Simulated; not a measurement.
Run report: Si2N2H12, geometry relaxation (part 1 of 2)

Si2N2H12, computed with RKS PBE0-D4/def2-SVP.

The input holds or restrains some coordinates. Forces given for the steps count only the free coordinates. Figures and captions count atoms from 1; the log counts them from 0 in places.

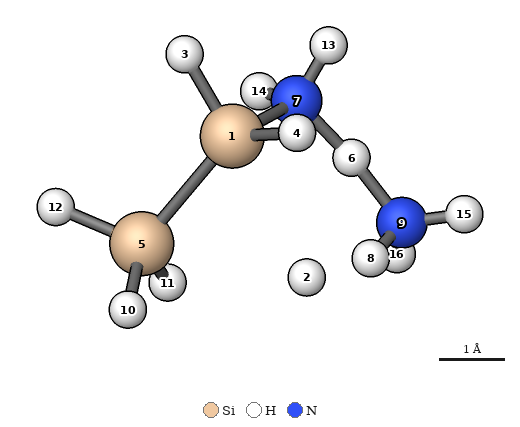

The input geometry (ball-and-stick view, seen at a tilt; atoms are numbered from 1 in the order of the input).

Input
```yaml
crystal:
  periodic: [false, false, false]
  atoms:
    - {symbol: Si, position_ang: [-0.987000, -0.548300, -0.911300]}
    - {symbol: H, position_ang: [1.374000, -1.053800, -0.311100]}
    - {symbol: H, position_ang: [-2.382900, -0.352300, -1.397700]}
    - {symbol: H, position_ang: [-0.977600, -1.964400, -0.582700]}
    - {symbol: Si, position_ang: [0.490100, 0.755800, -2.080700]}
    - {symbol: H, position_ang: [-0.166600, 0.004900, 1.471900]}
    - {symbol: N, position_ang: [-1.207900, 0.189000, 0.774300]}
    - {symbol: H, position_ang: [1.357900, -0.649900, 1.124300]}
    - {symbol: N, position_ang: [0.972800, -0.251700, 2.020800]}
    - {symbol: H, position_ang: [1.355100, -0.000900, -2.972900]}
    - {symbol: H, position_ang: [1.281000, 1.641600, -1.216500]}
    - {symbol: H, position_ang: [-0.262900, 1.686900, -2.953200]}
    - {symbol: H, position_ang: [-1.990100, -0.222300, 1.269500]}
    - {symbol: H, position_ang: [-1.366600, 1.187900, 0.725300]}
    - {symbol: H, position_ang: [0.979800, -0.965300, 2.737000]}
    - {symbol: H, position_ang: [1.530900, 0.542700, 2.303000]}
basis:
  gaussian: {orbitals: def2-SVP}
hamiltonian: {xc: pbe0, dispersion: d4}
relax: {f_tol: 0.04, max_steps: 150, escape_saddle: false, constraints: [{distance: [0, 6]}, {distance: [5, 8]}, {distance: [1, 7]}, {distance: [0, 1]}, {distance: [5, 6]}, {distance: [7, 8]}]}
```

Run on 8 threads of AMD EPYC, 31 GiB of memory available, shared host.

Launched with:
```bash
dft run in.yaml --threads 8 --pin off --events-out ev --progress --plain --max-ram 19148MiB
```

Output
```
Functional definition: PBE0
  name "PBE0"
  cite "Adamo & Barone, J. Chem. Phys. 110, 6158 (1999) doi:10.1063/1.478522"
  cite "Perdew, Burke & Ernzerhof, Phys. Rev. Lett. 77, 3865 (1996) doi:10.1103/PhysRevLett.77.3865"
  parent pbe
  parameter a = 0.25
  parameter kappa = 0.804
  parameter beta = 0.06672455060314922
  exchange = (1 - a)*pbe_x(kappa = kappa, mu = beta*pi^2/3) + a*exact_x
  correlation = pbe_c(beta = beta)
1321 factors; integrals over basis functions are off by at most 5.5e-4 eV
mean field evaluation 1: about -18904.6542 eV, gradient 5.6e1 eV
mean field evaluation 2: about -18901.5151 eV, gradient 6.6e1 eV
mean field evaluation 4: about -18910.8081 eV, gradient 1.6e0 eV
mean field evaluation 8: about -18910.8297 eV, gradient 9.3e-2 eV
mean field evaluation 16: about -18910.8298 eV, gradient 5.7e-5 eV
mean field -18910.82976322 eV, -694.9601755776 hartree, gradient 5.7e-5 eV, S^2 0.000000; 0 other end points of the search recorded, 0 dependent functions left out
the calculation of the forces begins
reference -18910.82979662 eV, -694.9601768051 hartree; 27, 27 occupied and 97, 97 virtual orbitals, 1321 factors
relax step   1: F+E_penalty+E_count = -18911.12906717 eV  Δ(F+E_penalty+E_count) = +0.000e0 eV  max|allowed force component| = 7.534e-1 eV/Å  Δτ_max = 0.0000 Å  (25 SCF iters, accepted)
  distance Si 0 - N 6 held at 1.853013 Å   reaction = +3.9002e-1 eV/Å
  distance H 5 - N 8 held at 1.290491 Å   reaction = +2.9807e-1 eV/Å
  distance H 1 - H 7 held at 1.491230 Å   reaction = +2.9698e-1 eV/Å
  distance Si 0 - H 1 held at 2.487989 Å   reaction = +4.2091e-1 eV/Å
  distance H 5 - N 6 held at 1.266824 Å   reaction = +3.1742e-1 eV/Å
  distance H 7 - N 8 held at 1.053839 Å   reaction = -7.1100e-1 eV/Å
these checks for a lower state are left out or cut short: starts, cluster_reference, orbital_swaps, neighbouring_geometries, increment
1321 factors; integrals over basis functions are off by at most 6.7e-4 eV
mean field -18910.98793589 eV, -694.9659883160 hartree, gradient 1.7e-5 eV, S^2 0.000000; 0 other end points of the search recorded, 0 dependent functions left out
[... from here on the field's lines of each further geometry are left out, up to the last ...]
relax step   2: F+E_penalty+E_count = -18911.28790429 eV  Δ(F+E_penalty+E_count) = -1.588e-1 eV  max|allowed force component| = 3.719e-1 eV/Å  Δτ_max = 0.1959 Å  (28 SCF iters, accepted)
relax step   3: F+E_penalty+E_count = -18911.33119040 eV  Δ(F+E_penalty+E_count) = -4.329e-2 eV  max|allowed force component| = 3.603e-1 eV/Å  Δτ_max = 0.1081 Å  (27 SCF iters, accepted)
relax step   4: F+E_penalty+E_count = -18911.42003765 eV  Δ(F+E_penalty+E_count) = -8.885e-2 eV  max|allowed force component| = 2.338e-1 eV/Å  Δτ_max = 0.1854 Å  (27 SCF iters, accepted)
relax step   5: F+E_penalty+E_count = -18911.43256891 eV  Δ(F+E_penalty+E_count) = -1.253e-2 eV  max|allowed force component| = 2.607e-1 eV/Å  Δτ_max = 0.1949 Å  (27 SCF iters, accepted)
relax step   6: F+E_penalty+E_count = -18911.42818051 eV  Δ(F+E_penalty+E_count) = +4.388e-3 eV  max|allowed force component| = 5.691e-1 eV/Å  Δτ_max = 0.1516 Å  (25 SCF iters, rejected (line search))
relax step   7: F+E_penalty+E_count = -18911.46539634 eV  Δ(F+E_penalty+E_count) = -3.283e-2 eV  max|allowed force component| = 1.061e-1 eV/Å  Δτ_max = 0.0757 Å  (25 SCF iters, accepted)
relax step   8: F+E_penalty+E_count = -18911.45881960 eV  Δ(F+E_penalty+E_count) = +6.577e-3 eV  max|allowed force component| = 2.972e-1 eV/Å  Δτ_max = 0.0999 Å  (25 SCF iters, rejected (line search))
relax step   9: F+E_penalty+E_count = -18911.47344488 eV  Δ(F+E_penalty+E_count) = -8.049e-3 eV  max|allowed force component| = 5.412e-2 eV/Å  Δτ_max = 0.0479 Å  (25 SCF iters, accepted)
relax step  10: F+E_penalty+E_count = -18911.47532718 eV  Δ(F+E_penalty+E_count) = -1.882e-3 eV  max|allowed force component| = 8.136e-2 eV/Å  Δτ_max = 0.0499 Å  (25 SCF iters, accepted)
relax step  11: F+E_penalty+E_count = -18911.47579268 eV  Δ(F+E_penalty+E_count) = -4.655e-4 eV  max|allowed force component| = 4.576e-2 eV/Å  Δτ_max = 0.0284 Å  (25 SCF iters, accepted)
relax step  12: F+E_penalty+E_count = -18911.47677363 eV  Δ(F+E_penalty+E_count) = -9.810e-4 eV  max|allowed force component| = 3.790e-2 eV/Å  Δτ_max = 0.0311 Å  (23 SCF iters, accepted)
relax step  13: F+E_penalty+E_count = -18911.47824035 eV  Δ(F+E_penalty+E_count) = -1.467e-3 eV  max|allowed force component| = 1.038e-1 eV/Å  Δτ_max = 0.0863 Å  (25 SCF iters, accepted)
relax step  14: F+E_penalty+E_count = -18911.47918496 eV  Δ(F+E_penalty+E_count) = -9.446e-4 eV  max|allowed force component| = 8.500e-2 eV/Å  Δτ_max = 0.0273 Å  (26 SCF iters, accepted)
relax step  15: F+E_penalty+E_count = -18911.48074566 eV  Δ(F+E_penalty+E_count) = -1.561e-3 eV  max|allowed force component| = 6.274e-2 eV/Å  Δτ_max = 0.0888 Å  (25 SCF iters, accepted)
relax step  16: F+E_penalty+E_count = -18911.48112418 eV  Δ(F+E_penalty+E_count) = -3.785e-4 eV  max|allowed force component| = 5.619e-2 eV/Å  Δτ_max = 0.0431 Å  (24 SCF iters, accepted)
relax step  17: F+E_penalty+E_count = -18911.48186627 eV  Δ(F+E_penalty+E_count) = -7.421e-4 eV  max|allowed force component| = 5.044e-2 eV/Å  Δτ_max = 0.0139 Å  (22 SCF iters, accepted)
relax step  18: F+E_penalty+E_count = -18911.47944266 eV  Δ(F+E_penalty+E_count) = +2.424e-3 eV  max|allowed force component| = 1.060e-1 eV/Å  Δτ_max = 0.0400 Å  (26 SCF iters, rejected (line search))
the calculation of the forces begins
reference -18911.18398093 eV, -694.9731928381 hartree; 27, 27 occupied and 97, 97 virtual orbitals, 1321 factors
relax step  19: F+E_penalty+E_count = -18911.48238510 eV  Δ(F+E_penalty+E_count) = -5.188e-4 eV  max|allowed force component| = 2.832e-2 eV/Å  Δτ_max = 0.0172 Å  (26 SCF iters, accepted)
  distance Si 0 - N 6 held at 1.853013 Å   reaction = -3.6919e-1 eV/Å
  distance H 5 - N 8 held at 1.290491 Å   reaction = -3.9244e-1 eV/Å
  distance H 1 - H 7 held at 1.491230 Å   reaction = +8.9454e-2 eV/Å
  distance Si 0 - H 1 held at 2.487989 Å   reaction = -5.6683e-2 eV/Å
  distance H 5 - N 6 held at 1.266824 Å   reaction = -3.0090e-1 eV/Å
  distance H 7 - N 8 held at 1.053839 Å   reaction = -4.5312e-1 eV/Å
1321 factors; integrals over basis functions are off by at most 9.3e-4 eV
mean field evaluation 128: about -18911.1839 eV, gradient 5.7e-3 eV
```

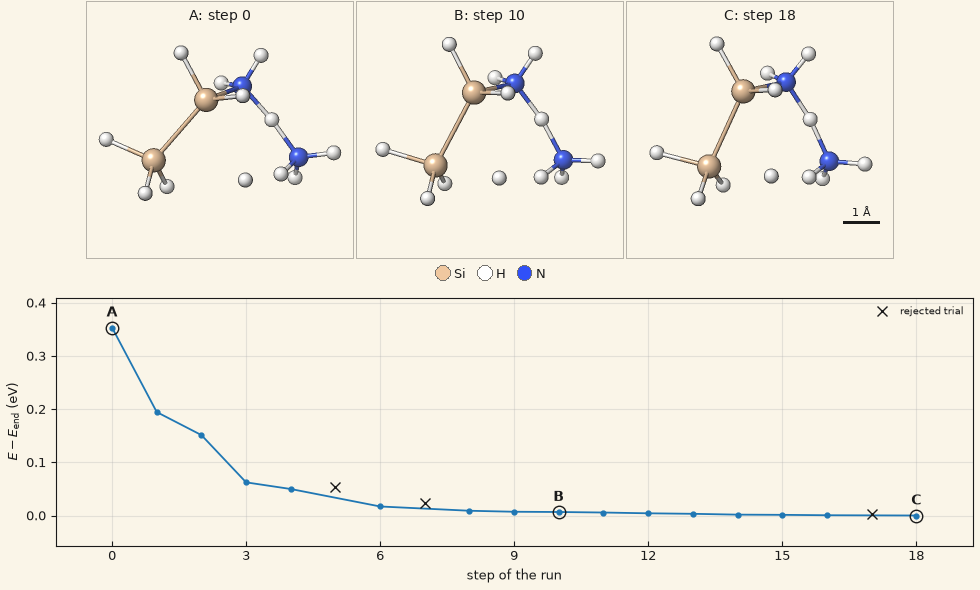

Frames of the restrained relaxation (ball-and-stick view, seen at a tilt) above the curves, on which the letters mark them (the first geometry is step 0 here and step 1 in the log).

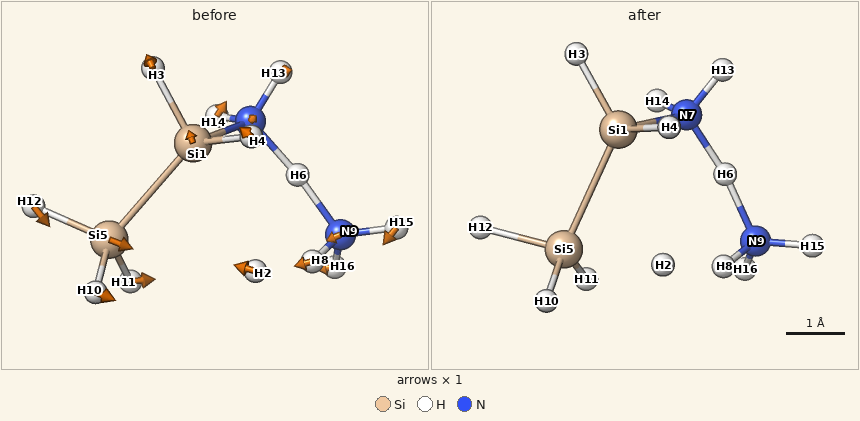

Before (left) and after (right) the restrained relaxation, at one scale (ball-and-stick view, seen at a tilt). The orange arrows give the displacements, at true length. H12 moves most after the best rigid fit: 0.47 Å. Largest moves by element: H 0.47 Å, Si 0.46 Å, N 0.29 Å. Distances before and after: Si5–H12 1.482 → 1.552 Å, Si5–H11 1.469 → 1.521 Å, Si5–H10 1.455 → 1.505 Å, Si1–Si5 2.291 → 2.339 Å. Among the angles that change: H4–Si1–Si5 131.7° → 114.4°, H3–Si1–Si5 111.2° → 125.5°, H10–Si5–H11 110.8° → 123.2°. Over 18 geometry steps the energy falls by 0.353 eV. Largest force component: 0.75 eV/Å at the start, 0.028 eV/Å at the end. The line search rejected the trial steps at points 5, 7, 17 (counted from 0) and went back. (Atoms are counted from 1 in the order of the input.)

```
mean field -18911.18394758 eV, -694.9731916127 hartree, gradient 5.8e-5 eV, S^2 0.000000; 1 other end points of the search recorded, 0 dependent functions left out
the calculation of the forces begins
reference -18911.18398093 eV, -694.9731928381 hartree; 27, 27 occupied and 97, 97 virtual orbitals, 1321 factors
Total energy: -18911.48241845 eV, -694.9841602148 hartree
Atom 0 at    -1.237145    -0.476533    -0.928188 Å, force    -0.043256    -0.114485    -0.348404 eV/Å
Atom 1 at     1.207462    -0.781147    -0.580055 Å, force     0.067108     0.010206     0.105738 eV/Å
Atom 2 at    -2.644807    -0.135665    -1.365652 Å, force     0.000210     0.004582    -0.001074 eV/Å
Atom 3 at    -1.182459    -1.966371    -0.810760 Å, force    -0.004197    -0.000323    -0.001399 eV/Å
Atom 4 at     0.716719     0.500505    -1.762777 Å, force    -0.004810     0.003221    -0.003676 eV/Å
Atom 5 at    -0.181826     0.003034     1.421765 Å, force    -0.096414     0.027527     0.016215 eV/Å
Atom 6 at    -1.305841     0.069455     0.841228 Å, force    -0.278506     0.126767     0.222267 eV/Å
Atom 7 at     1.397399    -0.442423     0.859722 Å, force     0.131428    -0.139703    -0.482938 eV/Å
Atom 8 at     1.049532    -0.100366     1.793832 Å, force     0.221848     0.087308     0.541755 eV/Å
Atom 9 at     1.546659    -0.281179    -2.745401 Å, force     0.002168     0.005335     0.000387 eV/Å
Atom 10 at     1.311311     1.490895    -0.772678 Å, force     0.006090    -0.007310    -0.004864 eV/Å
Atom 11 at     0.151556     1.560628    -2.745805 Å, force     0.001628     0.005199    -0.002259 eV/Å
Atom 12 at    -2.004362    -0.456522     1.370556 Å, force     0.007881     0.000826    -0.008343 eV/Å
Atom 13 at    -1.605892     1.046549     0.881313 Å, force     0.002450    -0.009958     0.001410 eV/Å
Atom 14 at     1.258361    -0.799785     2.505568 Å, force    -0.005516     0.012494    -0.013160 eV/Å
Atom 15 at     1.523333     0.768825     2.037331 Å, force    -0.008111    -0.011685    -0.021654 eV/Å
Dipole moment:    -0.365901    -0.022144     1.658694 e Å
```

Trajectory as extended XYZ (Å, eV, eV/Å), 19 frames, from step=1 to step=19
```
16
Properties=species:S:1:pos:R:3:forces:R:3 step=1 energy=-18911.12907
Si   -0.9870   -0.5483   -0.9113    0.2265   0.0390   0.5908
H     1.3740   -1.0538   -0.3111   -0.3878   0.3916  -0.0209
H    -2.3829   -0.3523   -1.3977   -0.4843   0.1928  -0.3006
H    -0.9776   -1.9644   -0.5827    0.1582  -0.7534  -0.2115
Si    0.4901    0.7558   -2.0807    0.0341  -0.2251   0.1265
H    -0.1666    0.0049    1.4719    0.0145   0.0893   0.2287
N    -1.2079    0.1890    0.7743    0.4712  -0.0080  -0.1055
H     1.3579   -0.6499    1.1243    0.3937  -0.4040  -1.0157
N     0.9728   -0.2517    2.0208   -0.3809   0.2140   0.3842
H     1.3551   -0.0009   -2.9729    0.4025  -0.4807  -0.3663
H     1.2810    1.6416   -1.2165    0.2004   0.2369   0.4705
H    -0.2629    1.6869   -2.9532   -0.3577   0.3750  -0.3639
H    -1.9901   -0.2223    1.2695   -0.3604  -0.0935   0.0592
H    -1.3666    1.1879    0.7253   -0.1832   0.3689   0.0171
H     0.9798   -0.9653    2.7370    0.0540  -0.1794   0.3185
H     1.5309    0.5427    2.3030    0.1991   0.2367   0.1890
16
Properties=species:S:1:pos:R:3:forces:R:3 step=2 energy=-18911.28790
Si   -1.0264   -0.5629   -0.8880    0.3225   0.2136  -0.2407
H     1.3865   -0.8649   -0.3617   -0.4175   0.0986   0.0348
H    -2.4254   -0.3103   -1.4264   -0.0971  -0.0295   0.1149
H    -0.9718   -2.0274   -0.6745    0.0611  -0.1263  -0.0544
Si    0.4991    0.7117   -2.0782    0.0512  -0.2107   0.3719
H    -0.1645    0.0171    1.4989    0.1314  -0.0020   0.1590
N    -1.2008    0.1974    0.7928   -0.0580  -0.0973  -0.0154
H     1.3659   -0.6237    1.1097    0.3969  -0.2620  -1.0173
N     0.9837   -0.2565    2.0206   -0.2644   0.2185   0.8211
H     1.3803   -0.0797   -2.9640    0.0994  -0.1640  -0.0977
H     1.2669    1.5871   -1.1475   -0.0162   0.1202   0.0589
H    -0.2660    1.6668   -2.9585   -0.0650   0.1247  -0.2057
H    -1.9989   -0.2043    1.2831   -0.1426   0.0277   0.0364
H    -1.3673    1.2013    0.7332   -0.0830   0.0844  -0.0636
H     0.9980   -0.9886    2.7284    0.0427   0.0169   0.0608
H     1.5409    0.5369    2.3320    0.0386  -0.0130   0.0370
16
Properties=species:S:1:pos:R:3:forces:R:3 step=3 energy=-18911.33119
Si   -1.0591   -0.5522   -0.8890    0.1784   0.1168  -0.3610
H     1.3716   -0.7665   -0.4038   -0.3696   0.0408   0.0291
H    -2.4825   -0.3032   -1.3897    0.0783  -0.0466   0.1362
H    -0.9770   -2.0306   -0.7169    0.0566   0.0472   0.0040
Si    0.5236    0.6795   -2.0515    0.1083  -0.1899   0.3603
H    -0.1680    0.0124    1.5056    0.1149  -0.0525   0.1153
N    -1.2056    0.1924    0.8015   -0.2380  -0.0321   0.0646
H     1.3850   -0.5437    1.0707    0.3572  -0.3170  -0.9529
N     0.9910   -0.2570    2.0051   -0.1069   0.2906   1.0448
H     1.4089   -0.1436   -2.9223   -0.0257  -0.0331   0.0005
H     1.2691    1.5791   -1.1142   -0.0942   0.1121  -0.0686
H    -0.2250    1.6323   -2.9702    0.0364   0.0383  -0.1409
H    -2.0115   -0.2022    1.2910   -0.0284   0.0510  -0.0010
H    -1.3753    1.1984    0.7386   -0.0353  -0.0121  -0.0553
H     1.0354   -1.0328    2.6712    0.0381   0.1445  -0.1448
H     1.5194    0.5376    2.3740   -0.0700  -0.1580  -0.0304
16
Properties=species:S:1:pos:R:3:forces:R:3 step=4 energy=-18911.42004
Si   -1.1308   -0.5110   -0.8952   -0.0621  -0.0184  -0.4160
H     1.3206   -0.6060   -0.4813   -0.2346   0.0360  -0.0164
H    -2.5790   -0.2859   -1.3311    0.1760  -0.0230   0.0889
H    -0.9881   -1.9928   -0.7651    0.0337   0.0588   0.0779
Si    0.5923    0.6167   -1.9597    0.0912  -0.0490   0.1666
H    -0.1730   -0.0084    1.5054    0.0255  -0.0329   0.0521
N    -1.2279    0.1676    0.8264   -0.3906   0.1026   0.1126
H     1.3863   -0.4863    1.0037    0.3328  -0.2163  -0.7550
N     1.0080   -0.2598    1.9608    0.0376   0.1964   1.0578
H     1.4701   -0.2293   -2.8204    0.0125  -0.0539  -0.0017
H     1.2403    1.6552   -1.0890   -0.0520   0.0920  -0.0143
H    -0.0911    1.5247   -3.0062    0.0275  -0.0465   0.0177
H    -2.0301   -0.2297    1.3231    0.0594   0.0176  -0.0242
H    -1.4139    1.1732    0.7716    0.0347  -0.0461   0.0106
H     1.0970   -1.0606    2.5947    0.0092   0.1621  -0.2338
H     1.5193    0.5323    2.3623   -0.1008  -0.1795  -0.1227
16
Properties=species:S:1:pos:R:3:forces:R:3 step=5 energy=-18911.43257
Si   -1.2130   -0.4674   -0.9170   -0.0538  -0.1767  -0.3024
H     1.2507   -0.4941   -0.5716    0.1131  -0.0258   0.3656
H    -2.6644   -0.2520   -1.3074    0.1119  -0.0360   0.0036
H    -1.0100   -1.9431   -0.7576   -0.0919  -0.0172   0.0708
Si    0.6872    0.5511   -1.8216   -0.2141   0.2259  -0.2607
H    -0.1757   -0.0324    1.4676   -0.1735   0.0294  -0.0432
N    -1.2566    0.1453    0.8312   -0.5278   0.2452   0.2868
H     1.4057   -0.4231    0.9099    0.1971  -0.1304  -0.3915
N     1.0278   -0.2519    1.8786    0.2592   0.0324   0.8071
H     1.5604   -0.3194   -2.6730    0.0967   0.0325  -0.2583
H     1.2062    1.7427   -1.0177   -0.0216  -0.1382  -0.0350
H    -0.0009    1.3862   -2.9551    0.1860   0.0082   0.0783
H    -2.0438   -0.2619    1.3451    0.1111  -0.0077  -0.0124
H    -1.4538    1.1513    0.8018    0.0926  -0.0826   0.0602
H     1.1669   -1.0708    2.4788   -0.0150   0.1220  -0.2453
H     1.5132    0.5395    2.3080   -0.0699  -0.0811  -0.1234
```

Timing: the PBE0-D4/def2-SVP run behind this (16 atoms in its input) took 24 s of wall time on 8 threads of AMD EPYC 7R43. The machine was shared, so the time is rough. The program was a development build.
